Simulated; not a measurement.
# Collinear magnetic orders of EuZn2As2, part 2 of 2

Wanted: the moments of EuZn2As2 and the energy of each order that was tried.

Plane-wave spin-polarised DFT; first run at LDA with U = 6 eV on Eu f; each input names its own settings.

So far. Step 2 (Start 1: ferro +): The run ends ferromagnetic, with moments up to 6.88 μB.

## Step 3: Start 2: antiferro q=(0,1/2,0) +−

Level of this step: LDA with U = 6 eV on Eu f; plane-wave spin-polarised DFT, collinear, default PAW files, self-consistent single point.

Wavevectors q are in fractions of the reciprocal vectors of the first cell as typed.

Now an order with opposed moments, at the same cutoff and smearing.

This order needs a doubled cell of 10 atoms.

Input file input.yaml:

```yaml
crystal:
  lattice:
    - [4.2070070711, 0.0, 0.0]
    - [-4.207007071, 7.2867499948, 0.0]
    - [0.0, 0.0, 7.0875974526]
  atoms:
    - { symbol: Eu, position: [0.0, 0.0, 0.0], spin: 7.0 }
    - { symbol: Eu, position: [0.0, 0.5, 0.0], spin: -7.0 }
    - { symbol: Zn, position: [0.66666667, 0.166666665, 0.36750673] }
    - { symbol: Zn, position: [0.66666667, 0.666666665, 0.36750673] }
    - { symbol: Zn, position: [0.33333333, 0.333333335, 0.63249327] }
    - { symbol: Zn, position: [0.33333333, 0.833333335, 0.63249327] }
    - { symbol: As, position: [0.66666667, 0.166666665, 0.73305313] }
    - { symbol: As, position: [0.66666667, 0.666666665, 0.73305313] }
    - { symbol: As, position: [0.33333333, 0.333333335, 0.26694687] }
    - { symbol: As, position: [0.33333333, 0.833333335, 0.26694687] }
magnetization:
  spin_polarized: true
kpoints:
  mp_grid: { grid: [10, 5, 6] }
hamiltonian:
  xc: lda
  hubbard: { sites: [{ species: Eu, l: f, u_eff: 6.0 }] }
scf:
  occupations: { method: fermi_dirac, width: 0.15 }
  lower_state_search: "off"
checkpoint:
  write: ground.run
  compress: false
  write_wavefunctions: false
  write_every: 100000
```

On the command line:

```sh
> dft run input.yaml --threads 4 --pin off --max-ram 8192MiB --backend cpu --events-out ev --progress --plain --runs-dir out
```

Numbers of over 12 decimals in the logs are rounded to 6 here.

What it wrote:

```text
[...]
Crystal: 10 atoms, lattice volume = 217.273 Å³
Basis set: ecut = 420 eV, 4205 PW (Γ)
Bands: 94, of which v1, the nominal top of the filled ones, is band 71 counted from 1 (70 counted from 0)
Symmetry: 4 space group operations
[...]
k-points: 96 of 300
[...]
Starting moments: Σ|m| = 14 μB on 2 of 10 sites
Starting magnetic order: antiferromagnet; a translation exchanges its spin sublattices: spin-degenerate at every k-point
[...]
SCF iter   1: F=—  HF=-49216.942374 eV  |F-HF|=—  |Δ(HF+E_count)|=         —  Δρ=1.76e-1 (↑1.76e-1 ↓1.76e-1)  dr2=1.65e1  dr2_m=5.94e1  M=0.000 μB ∫|m|=14.813 μB  β_m=1.00  ethr=3.10e-3  ⟨swp⟩=5.9  Hψ=36151  notcnv=0
[...]
spin=Collinear: Resta preconditioning applied to the charge; magnetization (m = ρ↑ − ρ↓) channel mixes plain (no charge-response kernel on spin).
SCF iter   2: F=—  HF=-49200.929269 eV  |F-HF|=—  |Δ(HF+E_count)|=    1.60e1  Δρ=2.79e-2 (↑2.79e-2 ↓2.79e-2)  dr2=4.48e0  dr2_m=1.01e0  M=0.000 μB ∫|m|=14.470 μB  β_m=1.00  ethr=3.10e-3  ⟨swp⟩=3.7  Hψ=28592  notcnv=0  defer=24
[...]
SCF iter  10: F=—  HF=-49217.157068 eV  |F-HF|=—  |Δ(HF+E_count)|=   4.65e-2  Δρ=1.86e-4 (↑1.86e-4 ↓1.86e-4)  dr2=4.61e-5  dr2_m=5.49e-5  M=0.000 μB ∫|m|=14.230 μB  β_m=0.30  ethr=1.20e-7  ⟨swp⟩=3.0  Hψ=17912  notcnv=0  defer=594
[...]
spin-set hold released at iteration 10 (site moments contracting): the magnetisation degrees of freedom join the quasi-Newton model from the next iteration; the mixer history was flushed
SCF iter  11: F=—  HF=-49217.178757 eV  |F-HF|=—  |Δ(HF+E_count)|=   2.17e-2  Δρ=1.82e-4 (↑1.82e-4 ↓1.82e-4)  dr2=4.11e-5  dr2_m=5.28e-5  M=0.000 μB ∫|m|=14.230 μB  β_m=0.65  ethr=3.25e-8  ⟨swp⟩=3.0  Hψ=16548  notcnv=0  defer=594
[...]
SCF iter  16: F=-49217.200796 eV  HF=-49217.200796 eV  |F-HF|=2.69e-10  |Δ(HF+E_count)|=   5.19e-7  Δρ=1.68e-6 (↑1.68e-6 ↓1.68e-6)  dr2=3.85e-8  dr2_m=1.13e-9  M=0.000 μB ∫|m|=14.228 μB  ethr=7.04e-11  ⟨swp⟩=12.6  Hψ=43481  notcnv=0
SCF 1, on 94 bands, converged in 16 iterations: F = -49217.200796 eV; the run's SCF on all bands comes behind
[...]
SCF converged after 16 iterations
Magnetization: 0.0000 μB (71.0000 up, 71.0000 down)
Absolute magnetization: 14.2305 μB (∫|ρ↑−ρ↓|, with the PAW one-centre terms)
[...]
Per-site moments (μB) at R_I (Å): [(6.879487, 1.270028), (-6.879487, 1.270028), (0.00199901, 1.044172), (-0.00199901, 1.044172), (-0.00199901, 1.044172), (0.00199901, 1.044172), (-0.00346857, 1.044172), (0.00346857, 1.044172), (0.00346857, 1.044172), (-0.00346857, 1.044172)]
Free energy (F): -49217.200796 eV
[...]
Internal energy: -49217.161202 eV  (E = F + TS)
E sigma→0 (E₀):  -49217.180999 eV
Entropy (-TS):   -0.039594 eV (-3.959 meV/atom)
Fermi energy:    10.291722 eV
[...]
--- Band table (eV; the first three rows and the last of 192) ---
  k-point 0 ↑: bands = [... 67 lower, 8.6167, 10.2054, 10.2330, 10.2367, 10.4106, 10.5543, 10.7864, 11.9683, ... 19 higher]
  k-point 1 ↑: bands = [... 67 lower, 8.7872, 9.4478, 10.0623, 10.0658, 10.3279, 10.6396, 11.4206, 12.2658, ... 19 higher]
  k-point 2 ↑: bands = [... 67 lower, 8.9408, 9.0884, 9.6970, 9.6982, 10.2845, 10.8150, 11.7133, 12.0820, ... 19 higher]
  k-point 95 ↓: bands = [... 67 lower, 8.2828, 8.3654, 8.5573, 8.5645, 12.2776, 12.3548, 12.4412, 12.7186, ... 19 higher]
Bands: 96, of which v1, the nominal top of the filled ones, is band 71 counted from 1 (70 counted from 0)
[...]
SCF iter   3: F=-49217.200796 eV  HF=-49217.200796 eV  |F-HF|=6.14e-9  |Δ(HF+E_count)|=   7.36e-9  Δρ=7.75e-7 (↑7.75e-7 ↓7.75e-7)  dr2=1.03e-8  dr2_m=2.73e-11  M=0.000 μB ∫|m|=14.228 μB  ethr=2.02e-11  ⟨swp⟩=1.8  Hψ=23450  notcnv=0
SCF 2 converged in 3 iterations: F = -49217.200796 eV  dr2 = 1.03e-8
SCF converged after 19 iterations (16 of them on 94 bands)
Magnetization: 0.0000 μB (71.0000 up, 71.0000 down)
Absolute magnetization: 14.2305 μB (∫|ρ↑−ρ↓|, with the PAW one-centre terms)
[...]
Per-site moments (μB) at R_I (Å): [(6.879491, 1.270028), (-6.879491, 1.270028), (0.00199905, 1.044172), (-0.00199905, 1.044172), (-0.00199905, 1.044172), (0.00199905, 1.044172), (-0.00346887, 1.044172), (0.00346887, 1.044172), (0.00346887, 1.044172), (-0.00346887, 1.044172)]
Free energy (F): -49217.200796 eV
[...]
Internal energy: -49217.161203 eV  (E = F + TS)
E sigma→0 (E₀):  -49217.180999 eV
Entropy (-TS):   -0.039593 eV (-3.959 meV/atom)
Fermi energy:    10.291731 eV
[...]
--- Band table (eV; the first three rows and the last of 192) ---
  k-point 0 ↑: bands = [... 67 lower, 8.6167, 10.2054, 10.2330, 10.2367, 10.4106, 10.5543, 10.7864, 11.9683, ... 21 higher]
  k-point 1 ↑: bands = [... 67 lower, 8.7872, 9.4478, 10.0623, 10.0658, 10.3280, 10.6396, 11.4206, 12.2658, ... 21 higher]
  k-point 2 ↑: bands = [... 67 lower, 8.9408, 9.0884, 9.6970, 9.6982, 10.2845, 10.8150, 11.7133, 12.0820, ... 21 higher]
  k-point 95 ↓: bands = [... 67 lower, 8.2828, 8.3653, 8.5573, 8.5645, 12.2776, 12.3548, 12.4413, 12.7186, ... 21 higher]
Occupation matrices written to <dir>
```

Wall time 75 s (4 threads of Arm Neoverse V2, shared host); peak memory 3 GiB; 5 min of CPU time.

Site moment by atom:

```
atom  site moment (μB)
 Eu1              6.88
 Eu2             -6.88
 Zn3              0.00
 Zn4              0.00
 Zn5              0.00
 Zn6              0.00
 As7              0.00
 As8              0.00
 As9              0.00
As10              0.00
```

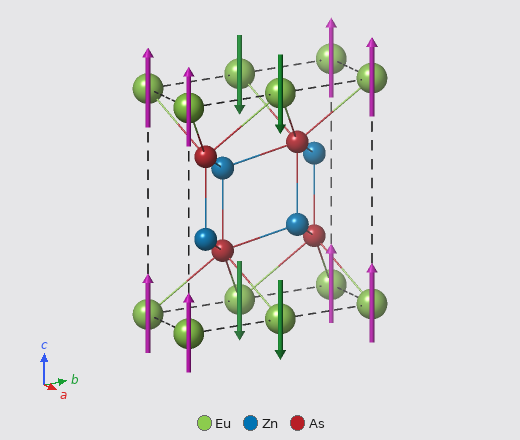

Site moment as arrows, the longest 6.88 μB. Up and down stand for the sign. Arrows give size and sign along the axis of quantisation, drawn up and down the page. The two directions have two colours. Bonds to atoms that aren't drawn are left out. Some periodic images of atoms are drawn too.

The run ends antiferromagnetic, with moments up to 6.88 μB, 0.759 meV an atom above the first run in free energy.

## Step 4: The states side by side

Lowest of the starts tried; no proof of the ground state. Ranking, by row:

```
             typed order        final state  order kept  energy over the lowest (meV an atom)  energy (meV a magnetic atom)  largest moment (μB)  net moment (μB a cell)  atoms
                 ferro +      ferromagnetic         yes                                     0                             0                6.879                   6.995      5
antiferro q=(0,1/2,0) +-  antiferromagnetic         yes                                 0.759                         3.795                6.879                       0     10
```

## Step 5: Summary of results

| Property | Result |
| --- | --- |
| lowest state found | ferromagnetic (typed ferro +) |
| largest site moment in that state | 6.88 μB |
| net moment a cell in that state | 7 μB |
| next state | antiferromagnetic, 3.80 meV a magnetic atom higher |

What this shows: Of the runs that finished, the ferromagnetic state from the start «ferro +» lies lowest, with moments up to 6.88 μB, 3.8 meV a magnetic atom below the next, an antiferromagnetic state. The moments on Eu change by no more than 1 % between the orders, so they keep their size.

Caveats: Only free energies at a smearing of 0.15 eV are compared; with states at the Fermi level the differences shift at zero width. Only 2 distinct end states were reached, which is no proof of the ground state: further patterns and wavevectors are not in the ranking. Computed site moments are spin alone, and a bulk measurement is set against the net moment of the parallel state; measured ones hold the orbital part as well. The cell is a computed entry of a database, at its computed volume; whether it is the phase that this substance takes at low temperature was not checked, so the results belong to this structure alone. The program's own search for lower states was off in the run that this rests on. The 4f shell is half filled, so it carries no orbital moment to first order.

Calculation against experiment:

| quantity | measured | LDA with U = 6 eV on Eu f |
| --- | --- | --- |
| moment (net of the parallel state, a Eu) (μB) | 7 | 7.00 (-0.1 %) |

Measured values from pmc:9427830 (2022).

How well it matches: The moment is off by -0.1 %. No cell relaxation is part of this session.

[Logs and program files are shortened in this print: banners, set-up blocks, solver, clock and traceback lines can be left out without a mark of their own.]

[Logs are printed without paths, hosts, clocks, repeated set-up lines and the standing remarks that a program may print on its own settings, such as how far it seeks lower states.]

[Hosts, paths, dates, database ids (printed as entryN), source tags and the programs' standing remarks are cut or masked in the printed files.]

[Where a cell is said to come from a database of computed structures, the database is the Materials Project.]
